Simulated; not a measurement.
## Single-point calculation, with input and output: GaNi

GaNi (Pm-3m, 2 atoms in the cell), computed with DFT LDA, scalar-relativistic, plane waves, PAW, spin-polarised.

The structure derives from an entry of the Crystallography Open Database. Figures and captions count atoms from 1; the log counts them from 0 in places.

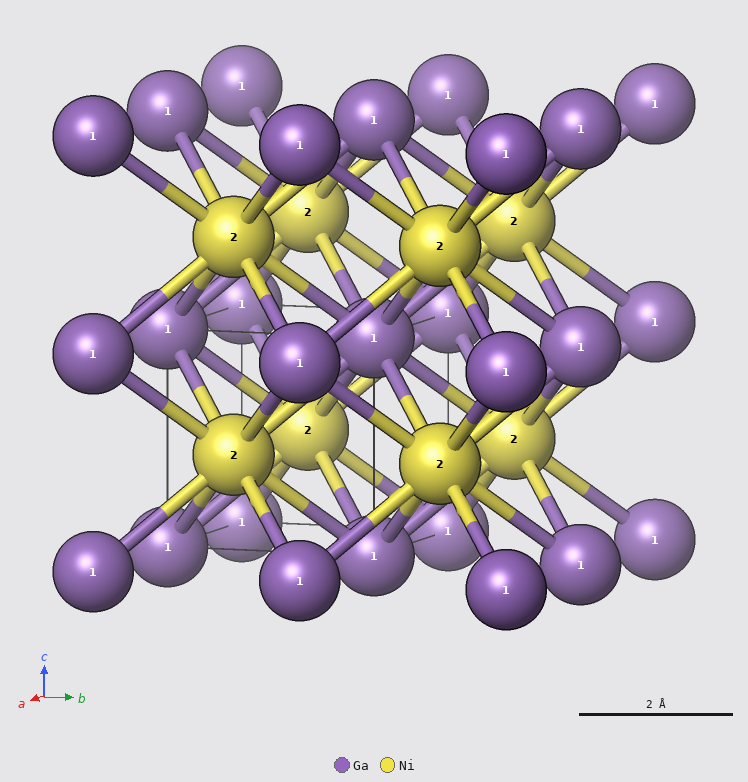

Figure 1. The structure (ball-and-stick view of the cell of the calculation, repeated 2 × 2 × 2, seen slightly off an axis; atoms are numbered from 1 in the order of the input). An atom can appear more than once, as a periodic image. Near neighbours in the periodic cell (some may lie outside the picture): Ga has 8 Ni at 2.50 Å; Ni has 8 Ga at 2.50 Å.

Input
```yaml
crystal:
  lattice:
    - [2.886, 0.0, 0.0]
    - [0.0, 2.886, 0.0]
    - [0.0, 0.0, 2.886]
  atoms:
    - { symbol: Ga, position: [0.0, 0.0, 0.0] }
    - { symbol: Ni, position: [0.5, 0.5, 0.5], spin: 2.0 }
basis:
  ecutwfc: 420
kpoints:
  mp_grid: { grid: [6, 6, 6] }
hamiltonian:
  xc: lda
scf:
  occupations: { method: gaussian, width: 0.1 }
  lower_state_search: "off"
output:
  forces: true
  stress: true
  eigenvalues: true
  populations: true
magnetization:
  spin_polarized: true
```

Hardware: 1 thread of Arm Neoverse V2, 24 GiB of memory available, shared host.

Run as:
```bash
dft run input.yaml --threads 1 --pin off --max-ram 3072MiB --backend cpu --events-out ev --progress --plain --runs-dir out
```

Output
```
Engine: dft, aarch64-unknown-linux-gnu
Pseudopotentials: kind: paw
Pseudopotential: Ga, paw, valence charge 13, recommended cutoff 420 eV (normal), Ga.paw
Pseudopotential: Ni, paw, valence charge 18, recommended cutoff 420 eV (normal), Ni.paw
Functional definition: SPW92
  exchange = slater_x
  correlation = pw_c
Crystal: 2 atoms, lattice volume = 24.037 Å³
Basis set: ecut = 420 eV, 461 PW (Γ)
Bands: 21, of which v1, the nominal top of the filled ones, is band 16 counted from 1 (15 counted from 0)
Symmetry: 48 space group operations
Space group: Pm-3m (ITA 221), of the structure as read, at distance tolerance 2.9e-5 Å
Magnetic group: BNS 221.92 (UNI 1594), of the structure as read, at distance tolerance 2.9e-5 Å
k-points: 20 of 216
Non-local potential: Ga, projectors of the file, l = 0: 2, l = 1: 2, l = 2: 3, l = 3: 1
Non-local potential: Ni, projectors of the file, l = 0: 3, l = 1: 2, l = 2: 3, l = 3: 1
PAW form: soft (Blöchl's): semilocal exchange-correlation on the pseudo side does not see the compensation charge
PAW frozen core: Ga, regenerated for the run's functional, and the local potential with it (the file was generated under x = pbe(κ = 0.804, μ = 0.2195149727645171), c = pbe(β = 0.06672455060314922))
PAW frozen core: Ni, regenerated for the run's functional, and the local potential with it (the file was generated under x = pbe(κ = 0.804, μ = 0.2195149727645171), c = pbe(β = 0.06672455060314922))
PAW one-centre angular grid: Ga, 590 points (default); XC on 64 Gauss nodes
PAW one-centre angular grid: Ni, 590 points (default); XC on 64 Gauss nodes
Initial density: superposition of atomic densities (chi_scale 0.1, normalization cell)
Starting moments: Σ|m| = 2 μB on 1 of 2 sites
Initial wavefunctions: pseudopotential atomic-orbital guess
Functional: x = slater, c = lda
SCF iter   1: F=—  HF=-9481.287119 eV  |F-HF|=—  |Δ(HF+E_count)|=         —  Δρ=2.09e-1 (↑8.65e-2 ↓2.09e-1)  dr2=3.95e0  dr2_m=4.68e0  M=0.387 μB ∫|m|=0.438 μB  β_m=0.30  ethr=3.10e-3  ⟨swp⟩=5.4  Hψ=3570  notcnv=0
preconditioner: auto → none  [insulator: Δε(μ)=0.261 eV  Ē_g=15.934 eV  σ=0.100 eV  W_gap=0.71  n_scr=6 (ndim 8)  ℏωp=36.3 eV  f_vac=0.000  D(μ)=1.23/eV (n_scr^D=6)  ε∞_Penn≈6.2]
SCF iter   2: F=—  HF=-9481.221461 eV  |F-HF|=—  |Δ(HF+E_count)|=   6.57e-2  Δρ=1.89e-1 (↑1.89e-1 ↓3.78e-2)  dr2=4.28e0  dr2_m=2.51e0  M=0.722 μB ∫|m|=0.892 μB  β_m=0.30  ethr=3.10e-3  ⟨swp⟩=3.3  Hψ=2056  notcnv=0  defer=54
SCF iter   3: F=—  HF=-9480.646452 eV  |F-HF|=—  |Δ(HF+E_count)|=   5.75e-1  Δρ=1.43e-1 (↑1.20e-1 ↓1.43e-1)  dr2=2.09e-1  dr2_m=3.78e0  M=0.535 μB ∫|m|=0.633 μB  β_m=0.30  ethr=3.10e-3  ⟨swp⟩=2.6  Hψ=1602  notcnv=0  defer=44
Mixer restart at iter 3: flushing history
spin-set hold released at iteration 3 (the charge has settled, or the pull on large starting moments outlasts its swing): the magnetisation degrees of freedom join the quasi-Newton model from the next iteration; the mixer history was flushed
SCF iter   4: F=—  HF=-9480.836624 eV  |F-HF|=—  |Δ(HF+E_count)|=   1.90e-1  Δρ=1.06e-1 (↑1.06e-1 ↓8.51e-2)  dr2=7.48e-2  dr2_m=2.00e0  M=0.525 μB ∫|m|=0.599 μB  β_m=0.64  ethr=6.73e-4  ⟨swp⟩=2.1  Hψ=1353  notcnv=0  defer=53
SCF iter   5: F=—  HF=-9483.815176 eV  |F-HF|=—  |Δ(HF+E_count)|=    2.98e0  Δρ=2.18e-1 (↑1.03e-1 ↓2.18e-1)  dr2=1.62e1  dr2_m=7.65e-1  M=0.109 μB ∫|m|=0.114 μB  β_m=0.31  ethr=2.41e-4  ⟨swp⟩=4.1  Hψ=2229  notcnv=0  defer=48  recentre
SCF iter   6: F=—  HF=-9481.105702 eV  |F-HF|=—  |Δ(HF+E_count)|=    2.71e0  Δρ=3.57e-2 (↑3.50e-2 ↓3.57e-2)  dr2=4.89e-4  dr2_m=2.75e-1  M=0.288 μB ∫|m|=0.304 μB  β_m=0.48  ethr=2.41e-4  ⟨swp⟩=3.9  Hψ=2418  notcnv=0  defer=54
SCF iter   7: F=—  HF=-9481.159771 eV  |F-HF|=—  |Δ(HF+E_count)|=   5.41e-2  Δρ=8.59e-3 (↑8.59e-3 ↓4.09e-3)  dr2=8.40e-3  dr2_m=7.72e-3  M=0.064 μB ∫|m|=0.069 μB  β_m=0.74  ethr=1.58e-6  ⟨swp⟩=2.3  Hψ=1974  notcnv=0  defer=51
SCF iter   8: F=—  HF=-9481.160622 eV  |F-HF|=—  |Δ(HF+E_count)|=   8.51e-4  Δρ=5.78e-3 (↑4.83e-3 ↓5.78e-3)  dr2=6.46e-4  dr2_m=5.92e-3  M=-0.056 μB ∫|m|=0.056 μB  β_m=0.71  ethr=1.58e-6  ⟨swp⟩=2.2  Hψ=1808  notcnv=0  defer=51
SCF iter   9: F=—  HF=-9481.161429 eV  |F-HF|=—  |Δ(HF+E_count)|=   8.07e-4  Δρ=2.35e-3 (↑2.35e-3 ↓1.89e-3)  dr2=1.11e-4  dr2_m=9.66e-4  M=-0.027 μB ∫|m|=0.027 μB  β_m=0.61  ethr=1.58e-6  ⟨swp⟩=2.0  Hψ=1305  notcnv=0  defer=51
SCF iter  10: F=—  HF=-9481.161533 eV  |F-HF|=—  |Δ(HF+E_count)|=   1.04e-4  Δρ=7.82e-4 (↑7.82e-4 ↓3.66e-4)  dr2=3.68e-5  dr2_m=6.97e-5  M=-0.008 μB ∫|m|=0.008 μB  β_m=0.72  ethr=3.57e-7  ⟨swp⟩=2.0  Hψ=1258  notcnv=0  defer=51
SCF iter  11: F=—  HF=-9481.161563 eV  |F-HF|=—  |Δ(HF+E_count)|=   3.00e-5  Δρ=1.50e-4 (↑1.50e-4 ↓8.96e-5)  dr2=6.76e-7  dr2_m=3.09e-6  M=-0.002 μB ∫|m|=0.002 μB  β_m=0.85  ethr=1.19e-7  ⟨swp⟩=1.5  Hψ=886  notcnv=0  defer=51
SCF iter  12: F=—  HF=-9481.161564 eV  |F-HF|=—  |Δ(HF+E_count)|=   1.24e-6  Δρ=5.10e-5 (↑5.10e-5 ↓3.28e-5)  dr2=7.95e-8  dr2_m=3.82e-7  M=-0.001 μB ∫|m|=0.001 μB  β_m=0.93  ethr=3.23e-10  ⟨swp⟩=8.0  Hψ=4075  notcnv=0
iter 13 did not close the SCF: its close was put off for a magnetic moment that had not settled (scf_convergence_deferred on its scf_iter line)
SCF iter  13: F=-9481.161564 eV  HF=-9481.161564 eV  |F-HF|=2.83e-8  |Δ(HF+E_count)|=   1.53e-7  Δρ=9.64e-6 (↑3.41e-6 ↓9.64e-6)  dr2=2.46e-8  dr2_m=2.43e-9  M=0.000 μB ∫|m|=0.000 μB  β_m=0.80  ethr=2.56e-10  ⟨swp⟩=4.2  Hψ=2771  notcnv=0
iter 14 did not close the SCF: its close was put off for a magnetic moment that had not settled (scf_convergence_deferred on its scf_iter line)
SCF iter  14: F=-9481.161564 eV  HF=-9481.161564 eV  |F-HF|=1.87e-9  |Δ(HF+E_count)|=   3.29e-9  Δρ=2.14e-6 (↑2.14e-6 ↓1.49e-6)  dr2=2.05e-9  dr2_m=5.13e-11  M=-0.000 μB ∫|m|=0.000 μB  β_m=0.79  ethr=7.93e-11  ⟨swp⟩=2.2  Hψ=2496  notcnv=0
SCF iter  15: F=-9481.161564 eV  HF=-9481.161564 eV  |F-HF|=1.82e-11  |Δ(HF+E_count)|=  2.06e-10  Δρ=2.38e-7 (↑2.25e-7 ↓2.38e-7)  dr2=2.53e-11  dr2_m=3.49e-12  M=-0.000 μB ∫|m|=0.000 μB  ethr=6.60e-12  ⟨swp⟩=1.9  Hψ=1954  notcnv=0
WARN: the starting moments were not kept: the SCF closed with an absolute magnetisation of 2.2e-6 μB, where they sum to 2 μB in size (1 site). That is at most 0.1 of that sum. Measured as dr2_m measures the in/out step, that magnetisation stands 3.6e-12 eV from none, at or under the dr2_threshold of 1.0e-7 eV: it is no larger than a step whose dr2_m would equal this threshold. The system may hold no moment; this SCF shows only that its start led to no more than that. To try another start: raise the starting moments (crystal.atoms[].spin, magnetization.per_species, magnetization.initial_magnetization, or on a non-collinear deck that types none of these the spinor_matrix: blocks that start its atoms; where the total moment is fixed, keep their sum and leave initial_magnetization as it is; typed ones take the place of any that the run laid by itself, positive ones on a crystal's lanthanoids without a Hubbard term where scf.initial_density.shell_occupations: [] is typed) or, if the notice of its spin-set hold's release reads "site moments contracting" or "site moments show no strong build", lengthen the hold (scf.mixing.spin_hold: { on: { confirm: 4 } }). Each may lead to a state that holds a moment. A second SCF, from the converged charge density, with the starting moments and any scf.initial_density.shell_occupations laid on it anew, would have followed, and was not run: the deck does not ask for one (magnetization.retry_lost_moments is false, the default). To let it run, set magnetization.retry_lost_moments: true and run the deck again, where that key's refused combinations let it; where memory then withholds it, that run's warning says so.
SCF 1 converged in 15 iterations: F = -9481.161564 eV  dr2 = 2.53e-11
  greatest PAW one-centre occupation: 1.002 electrons in one spin orbital (limit 2), on the Ni atom at site 1 (counted from 0), in its partial waves of l = 1
```

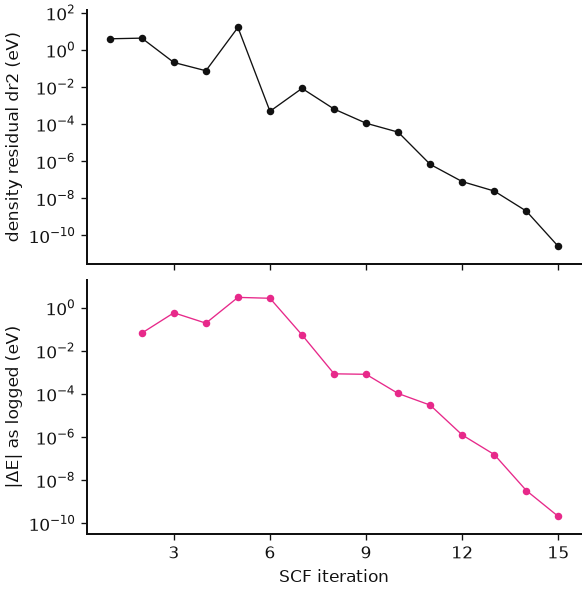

Figure 2. Convergence of the self-consistent field: density residual dr2 and size of the energy change against the SCF iteration. The residual falls unevenly and jumps up by a factor of two or more 2 times on the way down.

```
SCF converged after 15 iterations
Magnetization: -0.0000 μB (15.5000 up, 15.5000 down)
Absolute magnetization: 0.0000 μB (∫|ρ↑−ρ↓|, with the PAW one-centre terms)
Spin contamination: 0.0000 ħ² per cell (⟨S²⟩ above its minimum at these occupations)
Per-site moments (μB) at R_I (Å): [(-3.0777978865355796e-7, 1.0309815925702797), (-1.3183063203888508e-6, 1.0309815925702797)]
Free energy (F): -9481.161564 eV
Harris-Foulkes:  -9481.161564 eV  (|F-HF|=1.82e-11)
Internal energy: -9481.153329 eV  (E = F + TS)
E sigma→0 (E₀):  -9481.157447 eV
Entropy (-TS):   -0.008235 eV (-4.117 meV/atom)
Fermi energy:    16.242764 eV
--- Per-component energies (eV) ---
  E_band       = -272.724713
  E_kinetic    = 404.406269
  E_local      = -5164.328844  (includes V_loc(G=0)·N_el)
  E_nonlocal   = 1070.637825
  E_hartree    = 2268.169558
  E_xc         = -154.623780
  E_vxc        = -169.771246  (∫ρ·V_xc dr)
  E_paw        = -3481.672899  (= ΣΔE_a)
  E_vpaw       = -950.008562  (= ΣTr[D̂ρ^β])
  E_aug_tail   = 0.000342  (compensation charges beyond the density's cutoff)
  E_ewald      = -4425.904401
  E_core_change = 2.162600  (= ΣΔE_core)
  E_smearing   = -0.008235  (= −TS)
  E_closure    = 0.000000  (closes the sum)
  Σ components = -9481.161564   (vs F -9481.161564, Δ=0.00e0)
--- Forces (eV/Å), atoms counted from 1 ---
  atom   1  Ga    -0.00000000     0.00000000     0.00000000
  atom   2  Ni     0.00000000    -0.00000000    -0.00000000
  max |Σ_I F_I| component: 1.53e-29 eV/Å
--- Stress (GPa, compression-positive) ---
       -7.733182       0.000000       0.000000
        0.000000      -7.733182       0.000000
        0.000000       0.000000      -7.733182
  P = ⅓ Tr σ = -7.7332 GPa (-77.332 kbar)
--- Band table (eV; the first three rows and the last of 40) ---
  k-point 0 ↑: bands = ["-86.1345", "-46.9743", "-46.9743", "-46.9743", "0.9783", "0.9783", "1.3131", "1.3131", "1.3131", "4.0846", "13.3659", "13.3659", "14.8467", "14.8467", "14.8467", "21.1868", "21.1868", "21.1868", "26.9571", "26.9571", "27.7340"]
  k-point 1 ↑: bands = ["-86.1342", "-46.9801", "-46.9738", "-46.9738", "0.9910", "1.0434", "1.2884", "1.2884", "1.3186", "4.6044", "13.2349", "13.4106", "14.5967", "14.5967", "14.8474", "18.3070", "22.0136", "22.0136", "27.1166", "27.6125", "31.3298"]
  k-point 2 ↑: bands = ["-86.1334", "-46.9918", "-46.9729", "-46.9729", "1.0166", "1.1653", "1.2393", "1.2393", "1.3295", "6.1512", "11.7328", "13.5027", "14.1809", "14.1809", "14.8490", "15.9337", "24.1383", "24.1383", "27.5708", "28.3844", "31.3772"]
  k-point 19 ↓: bands = ["-86.1302", "-46.9933", "-46.9933", "-46.9933", "1.0549", "1.0549", "1.0549", "1.4726", "1.4726", "12.0112", "12.0112", "12.0112", "15.3438", "15.3438", "16.6643", "19.8219", "19.8219", "19.8219", "20.3998", "20.3998", "20.3998"]
--- Löwdin populations: 2 sites ---
  site symbol       q [e]    m [muB]
     0     Ga     13.4711    -0.0000
     1     Ni     17.4008    -0.0000
  spilling = 0.004133 (of n_electrons = 31.000000)
```

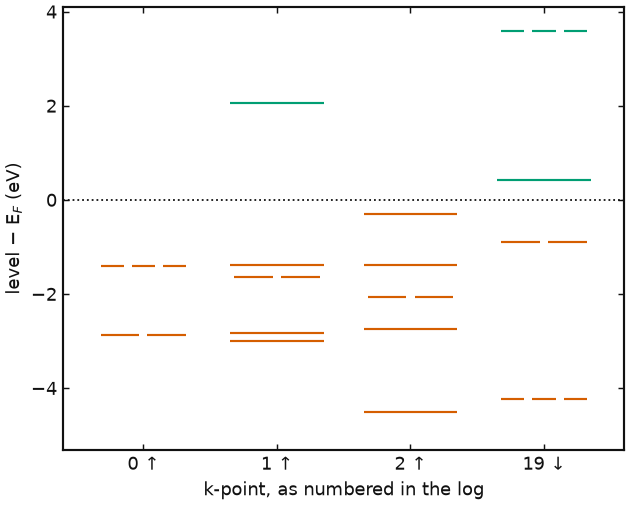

Figure 3. Kohn–Sham levels near the Fermi level (dotted) at the few k-points that the log prints; levels within 0.02 eV of each other stand side by side. The system is metallic on the full mesh.

Results in brief

| quantity | value |
| --- | --- |
| outcome | converged |
| space group (tolerance 0.01 Å) | Pm-3m (221) |
| electrons treated | 31 |
| free energy | −9481.1616 eV |
| Fermi energy | 16.243 eV |
| gap on the k-point mesh | none (metallic) |
| net moment of the cell | 0.00 μB |
| integrated absolute moment | 0.00 μB |
| pressure | −7.73 GPa |
| largest force (length of the vector) | under 0.001 eV/Å |
| wall time | 2.3 s |
| peak memory | 0.28 GiB |

Notes

Warnings of the run: some starting moments were not kept. The cell is under a tension of 7.7 GPa at this level, so it is not at its equilibrium volume.
